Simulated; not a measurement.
# ZrGe4Mo: from a guess to a relaxed structure, part 2 of 3

Where does this trial cell of ZrGe4Mo go when cell and atoms are let free?

DFT PBE, scalar-relativistic, plane waves, PAW. Earlier steps stand in the parts before.

## 4. Spin check on a coarse mesh

The input, input.yaml:

```yaml
crystal:
  lattice:
    - [0.0, 3.7782657642, 3.7782657642]
    - [3.7782657642, 0.0, 3.7782657642]
    - [3.7782657642, 3.7782657642, 0.0]
  atoms:
    - { symbol: Zr, position: [0.25, 0.25, 0.25], spin: 1.0 }
    - { symbol: Ge, position: [0.624948932, 0.1251532039, 0.624948932] }
    - { symbol: Ge, position: [0.1251532039, 0.624948932, 0.624948932] }
    - { symbol: Ge, position: [0.624948932, 0.624948932, 0.1251532039] }
    - { symbol: Ge, position: [0.624948932, 0.624948932, 0.624948932] }
    - { symbol: Mo, position: [0.0, 0.0, 0.0], spin: 1.0 }
basis:
  ecutwfc: 420
kpoints:
  mp_grid: { grid: [4, 4, 4] }
hamiltonian:
  xc: pbe
scf:
  occupations: { method: gaussian, width: 0.1 }
  lower_state_search: "off"
output:
  forces: true
  stress: true
  eigenvalues: true
  populations: true
magnetization:
  spin_polarized: true
```

The run is started by

```
dft run input.yaml --threads 1 --pin off --max-ram 2560MiB --backend cpu --events-out ev --progress --plain --runs-dir out
```

Output, shortened:

```text
[...]
SCF converged after 16 iterations
Magnetization: -0.0000 μB (41.0000 up, 41.0000 down)
Absolute magnetization: 0.0000 μB (∫|ρ↑−ρ↓|, with the PAW one-centre terms)
Spin contamination: 0.0000 ħ² per cell (⟨S²⟩ above its minimum at these occupations)
[...]
        0.000000      -0.000000      -0.297996
  P = ⅓ Tr σ = -0.2980 GPa (-2.980 kbar)
--- Band table (eV; the first three rows and the last of 16) ---
[...]
--- Löwdin populations: 6 sites ---
  site symbol       q [e]    m [muB]
     0     Zr     11.4946    -0.0000
     1     Ge     14.0897     0.0000
     2     Ge     14.0897     0.0000
     3     Ge     14.0897     0.0000
     4     Ge     14.0897     0.0000
     5     Mo     13.8460    -0.0000
  spilling = 0.003667 (of n_electrons = 82.000000)
```

Wall time 32 s (1 thread of Intel Xeon at 2.50GHz (Skylake/Cascade Lake), shared host); peak memory 0.43 GiB.

By site:

```
atom  Löwdin electrons
 Zr1             11.49
 Ge2             14.09
 Ge3             14.09
 Ge4             14.09
 Ge5             14.09
 Mo6             13.85
```

The Löwdin counts miss 0.30 of the 82 electrons, which the atomic orbitals do not span, so they are no charges.

The same cell is solved with trial moments on Mo and Zr. The largest site moment that stays is 0.00 μB and the cell's total 0.00 μB. The workflow keeps spin only above 0.25 μB on a site, so the next run goes without spin.

## 5. Relaxation on the finer mesh

The end of the coarse run is made exact in the group found at a tolerance of 0.06 Å and reduced to its primitive cell.

The input, input.yaml:

```yaml
crystal:
  lattice:
    - [0.0, 3.7782657642, 3.7782657642]
    - [3.7782657642, 0.0, 3.7782657642]
    - [3.7782657642, 3.7782657642, 0.0]
  atoms:
    - { symbol: Zr, position: [0.25, 0.25, 0.25] }
    - { symbol: Ge, position: [0.624948932, 0.1251532039, 0.624948932] }
    - { symbol: Ge, position: [0.1251532039, 0.624948932, 0.624948932] }
    - { symbol: Ge, position: [0.624948932, 0.624948932, 0.1251532039] }
    - { symbol: Ge, position: [0.624948932, 0.624948932, 0.624948932] }
    - { symbol: Mo, position: [0.0, 0.0, 0.0] }
basis:
  ecutwfc: 420
kpoints:
  mp_grid: { grid: [10, 10, 10] }
hamiltonian:
  xc: pbe
scf:
  occupations: { method: gaussian, width: 0.1 }
output:
  forces: true
  stress: true
  eigenvalues: true
  write_density: true
  write_potential: true
  elf: true
  volumetric_format: npy
relax:
  adjacent_minimum: "off"
  f_tol: 0.01
  max_steps: 80
  cell: { stress_tol: 0.05 }
```

The run is started by

```
dft run input.yaml --threads 1 --pin off --max-ram 2560MiB --backend cpu --events-out ev --progress --plain --runs-dir out
```

Output:

```text
Warning: RAYON_NUM_THREADS=1 ignored (pool sized by the plan → 1); use --threads N
[... 10 set-up lines as earlier in the session ...]
Crystal: 6 atoms, lattice volume = 107.872 Å³
Basis set: ecut = 420 eV, 2085 PW (Γ), exchange–correlation on 72×72×72 points (8 copies of the dense FFT grid, shifted against one another)
Bands: 50, of which v1, the nominal top of the filled ones, is band 41 counted from 1 (40 counted from 0)
[... 1 set-up line as earlier in the session ...]
Space group: F-43m (ITA 216), of the structure as read, at distance tolerance 4.8e-5 Å
k-points: 47 of 1000 (time reversal used)
[... 10 set-up lines as earlier in the session ...]
SCF iter   1: F=—  HF=-26317.394985 eV  |F-HF|=—  |Δ(HF+E_count)|=         —  Δρ=1.16e-2  dr2=2.74e-1  ethr=1.77e-3  ⟨swp⟩=5.8  Hψ=7645  notcnv=0
preconditioner: auto → Kerker (q_TF=auto, 2.606 Å⁻¹)  [metal: Δε(μ)=0.019 eV  Ē_g=19.749 eV  σ=0.100 eV  W_gap=0.11  n_scr=26 (ndim 8)  ℏωp=30.3 eV  f_vac=0.000  D(μ)=3.71/eV (n_scr^D=26)]
SCF iter   2: F=—  HF=-26317.371395 eV  |F-HF|=—  |Δ(HF+E_count)|=   2.36e-2  Δρ=6.37e-3  dr2=8.83e-2  ethr=3.34e-4  ⟨swp⟩=1.0  Hψ=2726  notcnv=0  defer=1
SCF iter   3: F=—  HF=-26317.359609 eV  |F-HF|=—  |Δ(HF+E_count)|=   1.18e-2  Δρ=1.02e-3  dr2=1.48e-3  ethr=1.08e-4  ⟨swp⟩=2.0  Hψ=2590  notcnv=0  defer=1
SCF iter   4: F=—  HF=-26317.359141 eV  |F-HF|=—  |Δ(HF+E_count)|=   4.68e-4  Δρ=3.87e-4  dr2=1.31e-4  ethr=1.80e-6  ⟨swp⟩=2.0  Hψ=3764  notcnv=0  defer=1
SCF iter   5: F=—  HF=-26317.359095 eV  |F-HF|=—  |Δ(HF+E_count)|=   4.58e-5  Δρ=1.09e-4  dr2=1.46e-5  ethr=1.59e-7  ⟨swp⟩=2.0  Hψ=4050  notcnv=0  defer=1
SCF iter   6: F=—  HF=-26317.359103 eV  |F-HF|=—  |Δ(HF+E_count)|=   8.16e-6  Δρ=2.53e-5  dr2=5.40e-7  ethr=1.78e-8  ⟨swp⟩=2.0  Hψ=2730  notcnv=0  defer=45
SCF iter   7: F=-26317.359103 eV  HF=-26317.359103 eV  |F-HF|=4.14e-9  |Δ(HF+E_count)|=   6.76e-8  Δρ=4.37e-6  dr2=1.99e-8  ethr=1.22e-10  ⟨swp⟩=11.6  Hψ=14549  notcnv=0
SCF 1 converged in 7 iterations: F = -26317.359103 eV  dr2 = 1.99e-8
relax step   1: F+E_penalty+E_count = -26317.35910297 eV  Δ(F+E_penalty+E_count) = +0.000e0 eV  max|allowed force component| = 6.660e-2 eV/Å  Δτ_max = 0.0000 Å  P = -0.023 GPa  Ω = 107.872 Å³  (7 SCF iters, dr2 threshold 1.00e-7 eV, accepted)
Crystal: 6 atoms, lattice volume = 107.833 Å³
[... 2 set-up lines as earlier in the session ...]
iter 1 solved again at ethr=3.12e-7 eV; its pass at ethr=3.10e-3 eV (dr2=2.56e-4 eV) is discarded
SCF iter   1: F=—  HF=-26317.360494 eV  |F-HF|=—  |Δ(HF+E_count)|=         —  Δρ=4.11e-4  dr2=2.52e-4  ethr=3.12e-7  ⟨swp⟩=2.0  Hψ=8414  notcnv=0
preconditioner: auto → Kerker (q_TF=auto, 2.607 Å⁻¹)  [metal: Δε(μ)=0.034 eV  Ē_g=19.630 eV  σ=0.100 eV  W_gap=0.19  n_scr=26 (ndim 8)  ℏωp=30.3 eV  f_vac=0.000  D(μ)=3.65/eV (n_scr^D=26)]
SCF iter   2: F=—  HF=-26317.360480 eV  |F-HF|=—  |Δ(HF+E_count)|=   1.41e-5  Δρ=2.48e-4  dr2=1.01e-4  ethr=3.08e-7  ⟨swp⟩=1.0  Hψ=2350  notcnv=0
SCF iter   3: F=—  HF=-26317.360464 eV  |F-HF|=—  |Δ(HF+E_count)|=   1.59e-5  Δρ=3.82e-5  dr2=1.60e-6  ethr=1.24e-7  ⟨swp⟩=2.0  Hψ=2892  notcnv=0
iter 4 did not close the SCF: its close was put off for the readings that it lacked (scf_convergence_deferred on its scf_iter line)
SCF iter   4: F=-26317.360463 eV  HF=-26317.360463 eV  |F-HF|=9.20e-9  |Δ(HF+E_count)|=   1.84e-7  Δρ=4.87e-6  dr2=2.97e-8  ethr=1.96e-9  ⟨swp⟩=2.0  Hψ=2967  notcnv=0
iter 5 did not close the SCF: its close was put off for the readings that it lacked (scf_convergence_deferred on its scf_iter line)
SCF iter   5: F=-26317.360463 eV  HF=-26317.360463 eV  |F-HF|=1.81e-9  |Δ(HF+E_count)|=   3.74e-9  Δρ=1.46e-6  dr2=2.07e-9  ethr=3.62e-11  ⟨swp⟩=2.0  Hψ=3912  notcnv=0
SCF iter   6: F=-26317.360463 eV  HF=-26317.360463 eV  |F-HF|=1.97e-9  |Δ(HF+E_count)|=  1.53e-10  Δρ=8.32e-7  dr2=5.28e-10  ethr=2.52e-12  ⟨swp⟩=4.1  Hψ=12264  notcnv=0
SCF 2 converged in 6 iterations: F = -26317.360463 eV  dr2 = 5.28e-10
relax step   2: F+E_penalty+E_count = -26317.36046344 eV  Δ(F+E_penalty+E_count) = -1.360e-3 eV  max|allowed force component| = 3.662e-3 eV/Å  Δτ_max = 0.0055 Å  P = +0.002 GPa  Ω = 107.833 Å³  energy of the carried Pulay correction = +7.881e-6 eV  (6 SCF iters, dr2 threshold 2.77e-7 eV, accepted)
[... 1 set-up line as earlier in the session ...]
iter 1 solved again at ethr=5.43e-8 eV; its pass at ethr=3.10e-3 eV (dr2=4.45e-5 eV) is discarded
SCF iter   1: F=—  HF=-26317.360448 eV  |F-HF|=—  |Δ(HF+E_count)|=         —  Δρ=1.07e-6  dr2=7.79e-10  ethr=5.43e-8  ⟨swp⟩=3.0  Hψ=13072  notcnv=0
eigensolver tolerance schedule: the retry pair's looser diagonalisation over-reported the residual by 57166.40 of it (diagonalisation noise at an unbounded share of the residual, at the tolerance the schedule requests for it); recorded, not acted on — ethr = c·dr2/N_el stays at c = 1.0e-1
preconditioner: auto → Kerker (q_TF=auto, 2.607 Å⁻¹)  [metal: Δε(μ)=0.034 eV  Ē_g=19.630 eV  σ=0.100 eV  W_gap=0.19  n_scr=26 (ndim 8)  ℏωp=30.3 eV  f_vac=0.000  D(μ)=3.67/eV (n_scr^D=26)]
SCF iter   2: F=—  HF=-26317.360452 eV  |F-HF|=—  |Δ(HF+E_count)|=   4.13e-6  Δρ=4.82e-7  dr2=1.59e-10  ethr=1.00e-12  ⟨swp⟩=3.0  Hψ=6197  notcnv=0
SCF iter   3: F=—  HF=-26317.360452 eV  |F-HF|=—  |Δ(HF+E_count)|=  1.09e-11  Δρ=3.25e-7  dr2=8.41e-11  ethr=1.00e-12  ⟨swp⟩=1.0  Hψ=2350  notcnv=0
iter 4 did not close the SCF: its close was put off for the readings that it lacked (scf_convergence_deferred on its scf_iter line)
SCF iter   4: F=-26317.360452 eV  HF=-26317.360452 eV  |F-HF|=0.00e0  |Δ(HF+E_count)|=  3.64e-12  Δρ=5.84e-8  dr2=2.31e-12  ethr=1.00e-12  ⟨swp⟩=1.0  Hψ=2350  notcnv=0
iter 5 did not close the SCF: its close was put off for the readings that it lacked (scf_convergence_deferred on its scf_iter line)
SCF iter   5: F=-26317.360452 eV  HF=-26317.360452 eV  |F-HF|=0.00e0  |Δ(HF+E_count)|=  3.64e-12  Δρ=2.09e-8  dr2=5.12e-13  ethr=1.00e-12  ⟨swp⟩=1.0  Hψ=2350  notcnv=0
iter 6 did not close the SCF: its close was put off for the readings that it lacked (scf_convergence_deferred on its scf_iter line)
SCF iter   6: F=-26317.360452 eV  HF=-26317.360452 eV  |F-HF|=0.00e0  |Δ(HF+E_count)|=  3.64e-12  Δρ=8.47e-9  dr2=7.95e-14  ethr=1.00e-12  ⟨swp⟩=1.0  Hψ=2350  notcnv=0
iter 7 did not close the SCF: its close was put off for the readings that it lacked (scf_convergence_deferred on its scf_iter line)
SCF iter   7: F=-26317.360452 eV  HF=-26317.360452 eV  |F-HF|=3.64e-12  |Δ(HF+E_count)|=  3.64e-12  Δρ=2.68e-9  dr2=7.16e-15  ethr=1.00e-12  ⟨swp⟩=1.0  Hψ=2350  notcnv=0
SCF iter   8: F=-26317.360452 eV  HF=-26317.360452 eV  |F-HF|=7.28e-12  |Δ(HF+E_count)|=  3.64e-12  Δρ=1.38e-9  dr2=1.99e-15  ethr=1.00e-12  ⟨swp⟩=2.0  Hψ=6775  notcnv=0
SCF 3 converged in 8 iterations: F = -26317.360452 eV  dr2 = 1.99e-15
relax step   3: F+E_penalty+E_count = -26317.36045200 eV  Δ(F+E_penalty+E_count) = +1.144e-5 eV  max|allowed force component| = 3.662e-3 eV/Å  Δτ_max = 0.0000 Å  P = +0.002 GPa  Ω = 107.833 Å³  stress off target by 1.84e-3 GPa  SCF on the basis re-selected at this cell (its energy is not comparable with the rows above)  (8 SCF iters)
basis re-selected at this cell: Δ(F+E_penalty+E_count) = +1.144e-5 eV, ΔP = +0.000 GPa vs the last step (what re-selecting the basis moved, of the pressure what is left beyond the Pulay correction that the steps carried, after the strain that the cell walked since its last selection, with what the two solves' SCF thresholds leave and, on support functions, any second-order correction that the steps lacked; it is no measure of the basis error at this ecutwfc). This SCF's stress stands 1.84e-3 GPa from its target on what of the cell is left free (relax.cell.stress_tol is 5.00e-2 GPa) and its largest allowed force component is 3.66e-3 eV/Å (relax.f_tol is 1.00e-2 eV/Å): within both
SCF converged after 8 iterations
Free energy (F): -26317.360452 eV
Harris-Foulkes:  -26317.360452 eV  (|F-HF|=7.28e-12)
Internal energy: -26317.342117 eV  (E = F + TS)
E sigma→0 (E₀):  -26317.351284 eV
Entropy (-TS):   -0.018335 eV (-3.056 meV/atom)
Fermi energy:    14.293999 eV
--- Per-component energies (eV) ---
  E_band       = -534.024037
  E_kinetic    = 1217.722274
  E_local      = -10027.581657  (includes V_loc(G=0)·N_el)
  E_nonlocal   = 1892.685968
  E_hartree    = 4261.656948
  E_xc         = -648.343329
  E_vxc        = -679.353349  (∫ρ·V_xc dr)
  E_paw        = -14226.830407  (= ΣΔE_a)
  E_vpaw       = -1460.812457  (= ΣTr[D̂ρ^β])
  E_aug_tail   = 0.001289  (compensation charges beyond the density's cutoff)
  E_ewald      = -8786.653202
  E_smearing   = -0.018335  (= −TS)
  E_closure    = 0.000000  (closes the sum)
  Σ components = -26317.360452   (vs F -26317.360452, Δ=0.00e0)
--- Forces (eV/Å), atoms counted from 1 ---
  atom   1  Zr     0.00000000    -0.00000000    -0.00000000
  atom   2  Ge    -0.00366209     0.00366209    -0.00366209
  atom   3  Ge     0.00366209    -0.00366209    -0.00366209
  atom   4  Ge    -0.00366209    -0.00366209     0.00366209
  atom   5  Ge     0.00366209     0.00366209     0.00366209
  atom   6  Mo    -0.00000000    -0.00000000     0.00000000
  max |Σ_I F_I| component: 4.93e-17 eV/Å
--- Stress (GPa, compression-positive) ---
        0.001839       0.000000       0.000000
        0.000000       0.001839      -0.000000
        0.000000      -0.000000       0.001839
  P = ⅓ Tr σ = 0.0018 GPa (0.018 kbar)
--- Band table (eV; the first three rows and the last of 47) ---
  k-point 0: bands = ["-46.6703", "-35.2388", "-20.7411", "-20.7411", "-20.7411", "-13.2599", "-13.2599", "-13.2599", "-10.7440", "-10.6462", "-10.6462", "-10.6462", "-10.6295", "-10.6295", "-10.4831", "-10.4831", "-10.4831", "-10.4426", "-10.4426", "-10.4426", "-10.4273", "-10.4273", "-10.4273", "-10.4186", "-10.4186", "-10.3458", "-10.3458", "-10.3458", "0.8893", "7.5219", "7.6881", "7.6881", "7.6881", "9.5997", "9.5997", "9.5997", "10.2742", "10.2742", "13.7279", "14.2126", "14.2126", "14.2126", "15.5093", "15.5093", "17.1758", "17.1758", "17.1758", "17.9777", "17.9777", "17.9777"]
  k-point 1: bands = ["-46.6703", "-35.2388", "-20.7412", "-20.7412", "-20.7412", "-13.2603", "-13.2598", "-13.2598", "-10.7390", "-10.6448", "-10.6428", "-10.6428", "-10.6261", "-10.6261", "-10.4838", "-10.4819", "-10.4819", "-10.4485", "-10.4431", "-10.4431", "-10.4289", "-10.4289", "-10.4274", "-10.4193", "-10.4193", "-10.3516", "-10.3516", "-10.3458", "0.9580", "6.6021", "7.5768", "7.5768", "8.3943", "9.7098", "9.7098", "9.7920", "10.4254", "10.4254", "13.9398", "14.1758", "14.1758", "14.2859", "15.4714", "15.4714", "16.5083", "16.8404", "16.8404", "17.8906", "17.8906", "18.4422"]
  k-point 2: bands = ["-46.6703", "-35.2388", "-20.7413", "-20.7412", "-20.7412", "-13.2612", "-13.2596", "-13.2596", "-10.7256", "-10.6399", "-10.6375", "-10.6375", "-10.6119", "-10.6119", "-10.4858", "-10.4783", "-10.4783", "-10.4651", "-10.4457", "-10.4457", "-10.4338", "-10.4338", "-10.4275", "-10.4203", "-10.4203", "-10.3675", "-10.3675", "-10.3458", "1.1580", "5.6252", "7.3437", "7.3437", "8.5752", "9.9255", "9.9255", "10.6298", "10.8667", "10.8667", "13.8805", "14.0754", "14.0754", "14.8933", "15.3597", "15.3597", "15.8732", "16.2491", "16.2491", "17.8086", "17.8086", "18.7835"]
  k-point 46: bands = ["-46.6703", "-35.2388", "-20.7421", "-20.7418", "-20.7409", "-13.2622", "-13.2607", "-13.2594", "-10.6311", "-10.6277", "-10.6083", "-10.6067", "-10.5422", "-10.5392", "-10.5223", "-10.5177", "-10.4756", "-10.4744", "-10.4684", "-10.4673", "-10.4429", "-10.4424", "-10.4391", "-10.4373", "-10.4241", "-10.4237", "-10.4016", "-10.4013", "2.8746", "2.9290", "6.2553", "6.2937", "10.1247", "10.2121", "11.1527", "11.2281", "12.7346", "12.9040", "13.3350", "13.7613", "14.1516", "14.2304", "14.6371", "14.7967", "15.6687", "16.2843", "16.7508", "16.9934", "17.1320", "17.9500"]
--- Relaxed structure (2 steps of the walk, 2 accepted, 1 SCFs on fresh bases) ---
  F+E_penalty+E_count = -26317.36045200 eV   max|allowed force component| = 3.662e-3 eV/Å   (the final SCF, on the basis selected at the relaxed cell)
  cell:  # Å, volume = 107.8326 Å³
    - [-3.184607520559743e-34, 3.7778088396502008, 3.7778088396502008]
    - [3.7778088396502008, -9.299053960034453e-34, 3.7778088396502008]
    - [3.7778088396502008, 3.7778088396502008, -1.630519050526589e-33]
  atoms:
    - { symbol: Zr, position: [0.25, 0.25, 0.25] }
    - { symbol: Ge, position: [0.6253724772738146, 0.12388256817855603, 0.6253724772738147] }
    - { symbol: Ge, position: [0.12388256817855603, 0.6253724772738146, 0.6253724772738147] }
    - { symbol: Ge, position: [0.6253724772738146, 0.6253724772738146, 0.12388256817855603] }
    - { symbol: Ge, position: [0.6253724772738146, 0.6253724772738146, 0.6253724772738146] }
    - { symbol: Mo, position: [-6.900632887163918e-18, -6.977154920650539e-18, -6.919763395535573e-18] }
```

Run time: 2.3 min. Hardware: 1 thread of Intel Xeon at 2.50GHz (Skylake/Cascade Lake), shared host; peak memory 0.53 GiB.

Step by step:

```
step  energy from step 1 (eV/cell)  largest force component (eV/Å)  pressure (GPa)  volume (Å³)
   1                        0.0000                          0.0666           -0.02       107.87
   2                       -0.0014                          0.0037            0.00       107.83
   3                       -0.0013                          0.0037            0.00       107.83
```

Step 1 is the start. Step 3 repeats the geometry before it on a plane-wave basis chosen anew for that cell, so its energy need not be comparable with the rows above.

Lengths and angles in the start's conventional setting:

|  | before | after | change |
| --- | --- | --- | --- |
| a (Å) | 7.557 | 7.556 | 0.0 % |
| b (Å) | 7.557 | 7.556 | 0.0 % |
| c (Å) | 7.557 | 7.556 | 0.0 % |
| volume (Å³/atom) | 17.98 | 17.97 | 0.0 % |
| shortest distance (Å) | 2.671 | 2.663 | -0.3 % |
| space group (0.01 Å) | F-43m | F-43m | same |

The run keeps the 24 symmetry operations of the start, so it could not have lowered the symmetry.

The maps below are laid out on this run's own conventional cell (a, b, c = 7.556, 7.556, 7.556 Å).

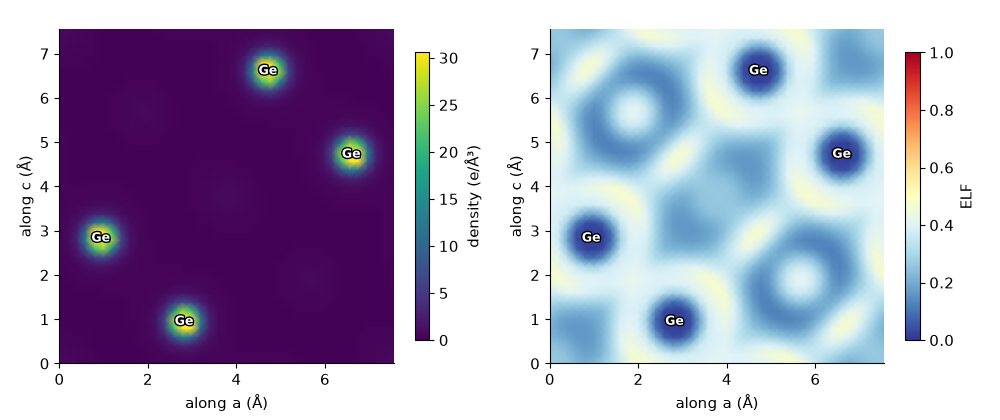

Density (left) and ELF (right) in a lattice plane of the grid's cell (edges 7.56 and 7.56 Å, at 0.125 of the third edge), which holds Ge. Only atoms in the plane are labelled; the density scale stops at 30.57 e/Å³. Both are smooth fields of the valence electrons: close to the nuclei they are not physical.

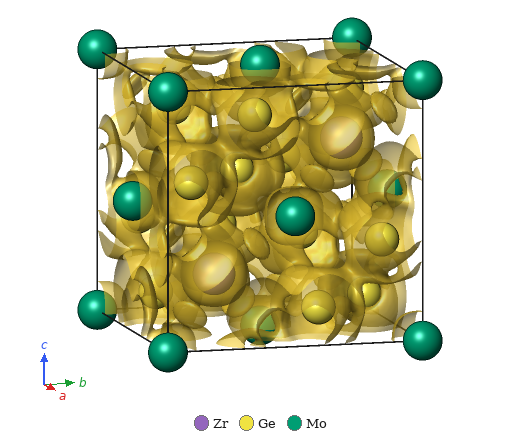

Surface of ELF = 0.41, drawn in one cell.

Outside the cores ELF peaks at 0.49 on the Ge–Zr line, 1.2 Å from Ge; 0.47 on the Mo–Zr line, 1.6 Å from Mo.

(Part 2 of 3 ends here.)
